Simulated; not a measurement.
**SiClO+ (quintet): inputs that go wrong**

3 inputs are run for SiClO+ (quintet) as typed; the log has to tell whether the result can be used and what must change.

Method: the settings change from run to run; program: unnamed code, Gaussian basis.

31 further runs of the same task are left out: 6 for a known fault of the program, 11 that didn't finish, 14 set aside as unsound or not needed. Runs told in other sessions of the task aren't counted.

**1. The geometry**

The geometry is a PBE0/def2-TZVP stationary point (not a proven minimum) of the parent state, kept for this charge and spin.

3 atoms, charge 1, spin multiplicity 5.

Atoms are counted from 1 here; the program's logs count them from 0.

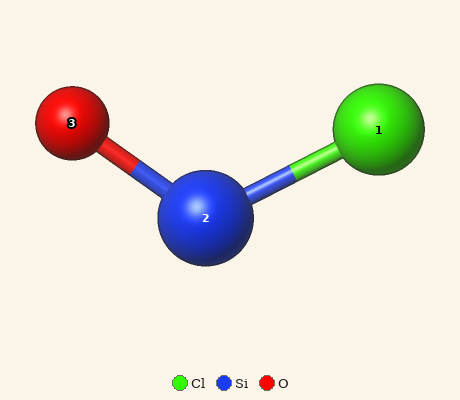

The structure; chlorine green, silicon blue, oxygen red; atoms are numbered from 1 in the order of the file.

**2. Try 1**

The input, in.yaml:

```yaml
crystal:
  periodic: [false, false, false]
  atoms:
    - {symbol: Cl, position_ang: [0.000000, -0.182593, 1.317915]}
    - {symbol: Si, position_ang: [0.000000, 0.559430, -0.589798]}
    - {symbol: O, position_ang: [0.000000, -0.577421, -1.885025]}
basis:
  gaussian: {orbitals: cc-pVDZ}
total_charge: 1
magnetization: {spin_polarized: false, initial_magnetization: 4}
correlation: {method: fic_mrcisd_q, electrons: outside_noble_gas}
accuracy: high
```

Started as:

```console
$ dft run in.yaml --threads 1 --pin off --events-out ev --progress --plain --max-ram 2393MiB
```

The program printed:

```text
Error: this correlation method needs an active space: name one as the reference
```

Run time: 0.03 s. Hardware: 1 thread of Arm Neoverse V1, shared host.

**Diagnosis.** The run was refused. This method needs an active space and has none. Fix: add an active_space block.

**3. Try 2**

The input, in.yaml:

```yaml
crystal:
  periodic: [false, false, false]
  atoms:
    - {symbol: Cl, position_ang: [0.000000, -0.182593, 1.317915]}
    - {symbol: Si, position_ang: [0.000000, 0.559430, -0.589798]}
    - {symbol: O, position_ang: [0.000000, -0.577421, -1.885025]}
basis:
  gaussian: {orbitals: "6-31G*"}
total_charge: 1
magnetization: {spin_polarized: false, initial_magnetization: 4}
hamiltonian: {pseudopotentials: {relativity: scalar}}
correlation: {method: ccsd_t, frozen_orbitals: {Cl: 0}}
scf: {lower_state_search: full}
```

Launched as before.

The program printed:

```text
Functional definition: HF
  name "HF"
  cite "Fock, Z. Phys. 61, 126 (1930) doi:10.1007/BF01340294"
  parent pbe
  exchange = exact_x
  correlation = 0
Error: "frozen_orbitals" has no count for Si
```

It took 0.06 s on 1 thread of Arm Neoverse V1, shared host.

**Diagnosis.** The run was refused. The frozen-orbital counts are incomplete or too large. Fix: leave frozen_orbitals out, or give each element a count that its core has.

**4. Try 3**

The input, in.yaml:

```yaml
crystal:
  periodic: [false, false, false]
  atoms:
    - {symbol: Cl, position_ang: [0.000000, -0.182593, 1.317915]}
    - {symbol: Si, position_ang: [0.000000, 0.559430, -0.589798]}
    - {symbol: O, position_ang: [0.000000, -0.577421, -1.885025]}
basis:
  gaussian: {orbitals: cc-pVDZ}
total_charge: 1
magnetization: {spin_polarized: false, initial_magnetization: 4}
correlation: {method: sc_nevpt2, electrons: valence, active_space: {window: {electrons: 40, orbitals: 30}}}
```

The command is unchanged.

The program printed:

```text
Functional definition: HF
  name "HF"
  cite "Fock, Z. Phys. 61, 126 (1930) doi:10.1007/BF01340294"
  parent pbe
  exchange = exact_x
  correlation = 0
508 factors; integrals over basis functions are off by at most 6.9e-4 eV
mean field evaluation 1: about -22367.4160 eV, gradient 6.9e1 eV
mean field evaluation 2: about -22367.4808 eV, gradient 6.9e1 eV
mean field evaluation 4: about -22387.3856 eV, gradient 1.3e1 eV
mean field evaluation 8: about -22389.3884 eV, gradient 1.4e0 eV
mean field evaluation 16: about -22389.4220 eV, gradient 4.8e-5 eV
mean field evaluation 32: about -22389.5661 eV, gradient 6.8e-2 eV
mean field evaluation 64: about -22390.0994 eV, gradient 1.5e0 eV
mean field evaluation 96: about -22390.1304 eV, gradient 2.7e-6 eV
mean field evaluation 128: about -22385.9928 eV, gradient 1.0e0 eV
mean field evaluation 160: about -22389.5651 eV, gradient 5.1e-2 eV
mean field evaluation 192: about -22389.5625 eV, gradient 3.3e-1 eV
mean field evaluation 224: about -22386.0753 eV, gradient 2.8e-1 eV
mean field evaluation 256: about -22389.5658 eV, gradient 3.8e-2 eV
mean field evaluation 288: about -22381.8645 eV, gradient 2.9e1 eV
mean field evaluation 320: about -22390.1215 eV, gradient 5.9e-1 eV
mean field evaluation 352: about -22389.4220 eV, gradient 2.3e-2 eV
mean field -22390.13036361 eV, -822.8221142873 hartree, gradient 5.9e-6 eV, S^2 6.000000; 16 other end points of the search recorded, 0 dependent functions left out
reference -22390.13036361 eV, -822.8221142873 hartree; 21, 17 occupied and 29, 33 virtual orbitals, 508 factors
Error: 40 electrons in 30 orbitals form no window around the highest filled level of the reference
```

Run time: 7 s. Hardware: 1 thread of Arm Neoverse V1, shared host.

Diagnosis: The run stopped with an error. The active window can't be built from these electrons and orbitals. Fix: choose counts that fit the spin, the electrons and the basis.

**5. Summary**

| try | level | ended | cause | time |
| --- | --- | --- | --- | --- |
| 1 | 'fic_mrcisd_q'/cc-pVDZ | refused | this method needs an active space and has none | 0.03 s |
| 2 | CCSD(T) on ROHF/6-31G* | refused | the frozen-orbital counts are incomplete or too large | 0.06 s |
| 3 | NEVPT2(40,30)/cc-pVDZ | stopped by an error | the active window can't be built from these electrons and orbitals | 7 s |

2 refused, 1 stopped by an error.
